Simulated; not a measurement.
# Relaxation around C on the N site in Si₃N₄

C on the N site in Si₃N₄, a crystal with space group P6₃/m: neutral, in a supercell of 126 atoms whose total spin moment was set to 1 μB. The atoms were relaxed with PBEsol.

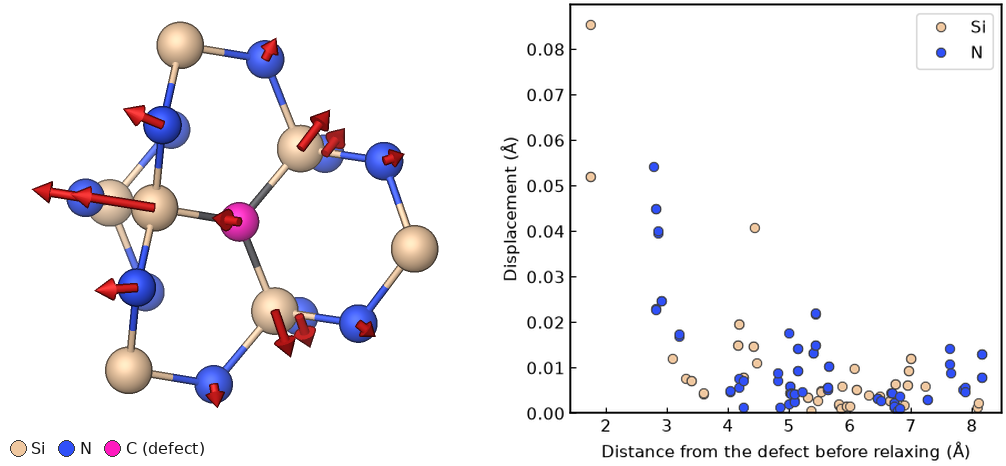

Left: the surroundings of the defect before relaxing, with arrows 18 times as long as the displacements. Right: how far each other atom moves.

The nearest neighbours of the C atom are three Si. Their distance from it grows from 1.74 to 1.80 Å on average. The largest displacement of another atom is 0.09 Å; beyond 4.4 Å, half the shortest distance between a defect and its periodic image, no atom moves by more than 0.05 Å.

Cost of the run (relaxation of atoms, PBEsol, spin-polarised, Si54CN71, 126 atoms, k-mesh 1×1×1, cutoff 420 eV): 3.4 min of wall time on 8 threads of Arm Neoverse V2, shared host.
